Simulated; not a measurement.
**CoSi2(111) (Fm-3m bulk, 10 atomic planes (those closer than 0.6 Å count as one), 9 Å, Co-terminated, slab composition Co2Si3): images, spectra and barriers**

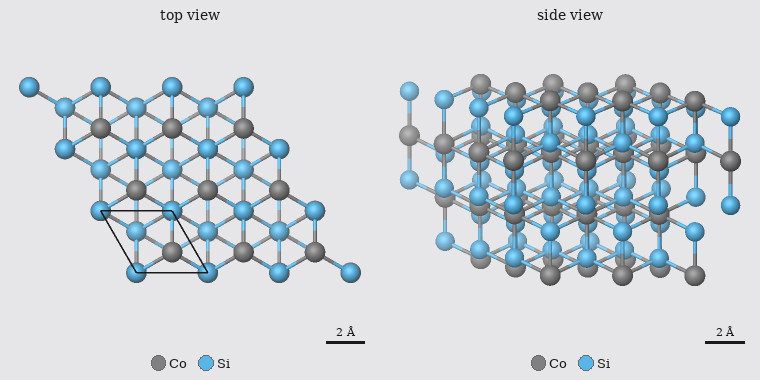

The relaxed structure from above and from the side.

Computed with DFT PBE, scalar-relativistic, plane waves, PAW. Cutoff 420 eV, 15 × 15 k-points, Gaussian smearing 0.1 eV, dipole correction. The slab is a cut without reconstruction beyond its cell, at the source's lattice constants, with its lower half held fixed and the rest relaxed. Collinear spin; the stability of this spin state wasn't checked. The run warns that the functional's potential is rough in the thin density of the vacuum, where the tip is; weak contrasts and barriers may feel it.

Tersoff–Hamann simulation (s-wave tip); biases are sample biases. Bias windows are sharp sums over the levels of the k mesh.

```cif
data_structure
_symmetry_space_group_name_H-M 'P 1'
_symmetry_Int_Tables_number 1
_cell_length_a 3.7936
_cell_length_b 3.7936
_cell_length_c 27.2925
_cell_angle_alpha 90.000
_cell_angle_beta 90.000
_cell_angle_gamma 120.000
_cell_volume 340.16
loop_
_atom_site_label
_atom_site_type_symbol
_atom_site_fract_x
_atom_site_fract_y
_atom_site_fract_z
_atom_site_occupancy
Co1 Co 0.66667 0.33333 0.32976 1
Si1 Si 0.33333 0.66667 0.35813 1
Si2 Si 0.66667 0.33333 0.41488 1
Co2 Co 0.33333 0.66667 0.44325 1
Si3 Si 0.00000 0.00000 0.47163 1
Si4 Si 0.33333 0.66667 0.52809 1
Co3 Co 0.00000 0.00000 0.55738 1
Si5 Si 0.66667 0.33333 0.58686 1
Si6 Si 0.00000 0.00000 0.64339 1
Co4 Co 0.66667 0.33333 0.66802 1
```

## 1. One image

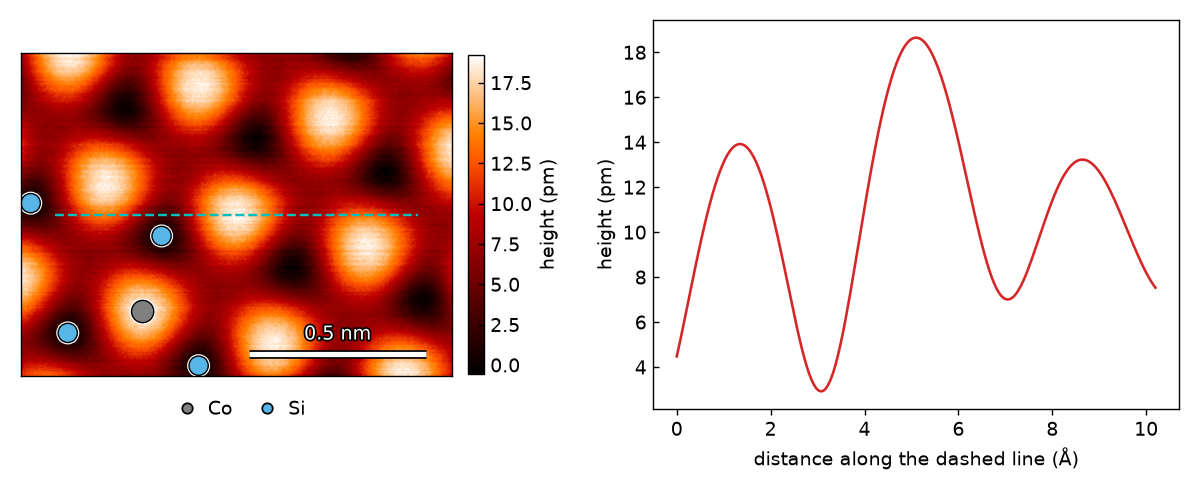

Constant-current image at a set point of 2.7 × 10⁻⁴ e/Å³ of this surface, sample bias −1.00 V. The atoms seen from above are drawn over one corner (deeper ones smaller). The right panel is the profile along the dashed line. Noise was added to mimic a scan.

**What lies under the maxima and minima of this image?**

The brightest spots lie over the top Co atoms; the darkest points are over the Si atoms 0.7 Å below the top plane. The corrugation is 19 pm at a mean tip height of 3.0 Å.

## 2. Approach curves

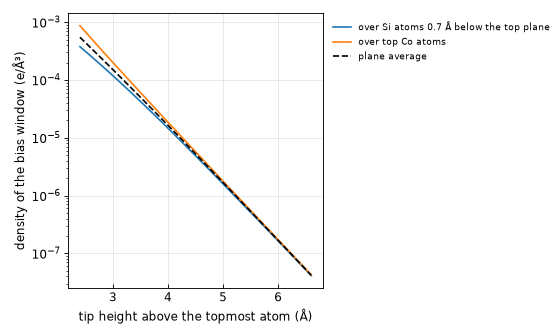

Approach curves over this surface at a sample bias of −0.25 V.

**Estimate the decay constant and the apparent barrier, and compare with the vacuum level, which the run puts 4.35 eV above zero bias.**

Near 4 Å the plane average falls as exp(−2.25 z/Å), a factor of 9.5 per ångström, which gives an apparent barrier of 4.8 eV (0.952 eV Å² times the slope squared). The apparent barrier is above 4.35 eV.

## 3. Bias series

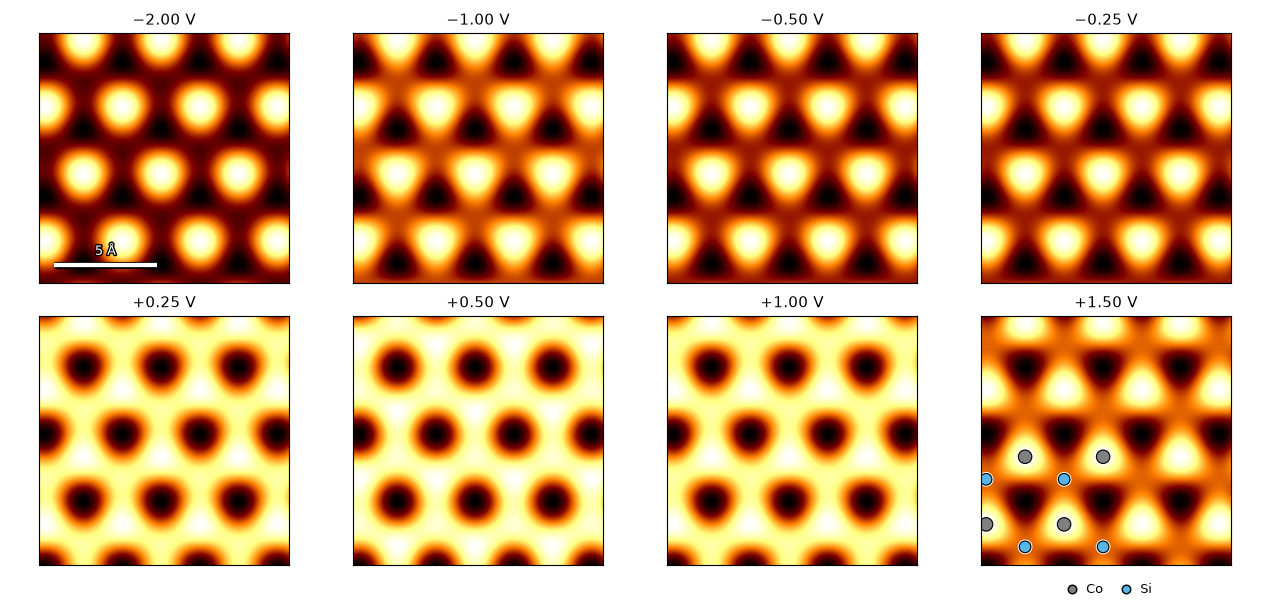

Constant-height images of this surface at 8 sample biases, each on its own colour scale; the last has the atoms seen from above drawn over one corner (deeper ones smaller).

**How do the images change with bias?**

```tsv
bias	height (Å)	bright/dark	brightest over
−2.00 V	3.5	1.3	top Co atoms
−1.00 V	3.5	1.3	top Co atoms
−0.50 V	3.5	1.3	top Co atoms
−0.25 V	3.5	1.4	top Co atoms
+0.25 V	3.5	1.2	top Co atoms
+0.50 V	3.5	1.2	Si atoms 0.7 Å below the top plane and top Co atoms
+1.00 V	3.5	1.2	top Co atoms
+1.50 V	3.5	1.2	top Co atoms
```

The slab has states at the Fermi level, so this model gives a current down to small biases. Its work function (top face) is 4.35 eV.

The weakest contrasts here depend on the k mesh and on the tip.

Cost: of two timed runs behind this (inputs of 10 atoms), the shorter took 63 s of wall time and the longer 77 s, on 2 threads of Intel Xeon 6975P-C (Granite Rapids). Among them: PBE relaxation, 77 s. Launch command: `dft run input.yaml --threads 2 --pin off --max-ram 4423MiB --backend cpu --events-out ev --progress --plain --runs-dir out`. The hosts were shared, so the times are rough. The program was a development build.
